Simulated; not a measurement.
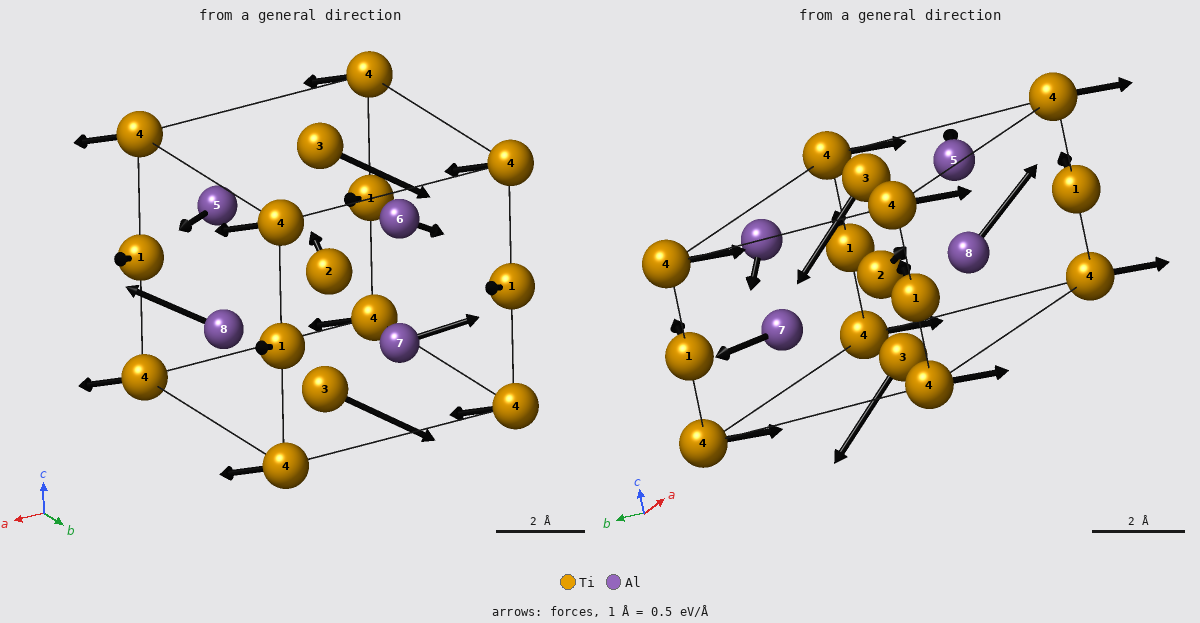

The crystal in a spheres-only representation, seen from two general directions. The lines enclose the cell (the run's own, in a reduced setting); boundary atoms appear with their images. The arrows are the computed forces on the atoms.

System: TiAl. Electronic-structure method: unnamed code, DFT PBEsol, scalar-relativistic, plane waves, PAW. Parameters: plane waves to 420 eV, k-points about 0.10 Å⁻¹ apart, Gaussian smearing of 0.15 eV, no spin polarisation.

Q: Do the forces show a relaxed structure?

A: No. The atoms still feel forces of up to about 1.1 eV/Å, far above a usual threshold of 0.01 to 0.03 eV/Å.

Q: How do the mean forces compare between the elements?

A: Mean magnitudes: about Ti 0.62 eV/Å, Al 0.68 eV/Å.

Starting structure: a structure listed in the Materials Project. The cell was then strained or its atoms displaced on purpose. The program was used for an electronic-structure calculation on it.

Time and hardware: the PBEsol single point behind this (8 atoms in its input) needed 2.4 min (wall time) on 2 threads of Intel Xeon 6975P-C (Granite Rapids), with a peak memory of 4.3 GiB. The host was shared, so the time is rough. The program was a development build.
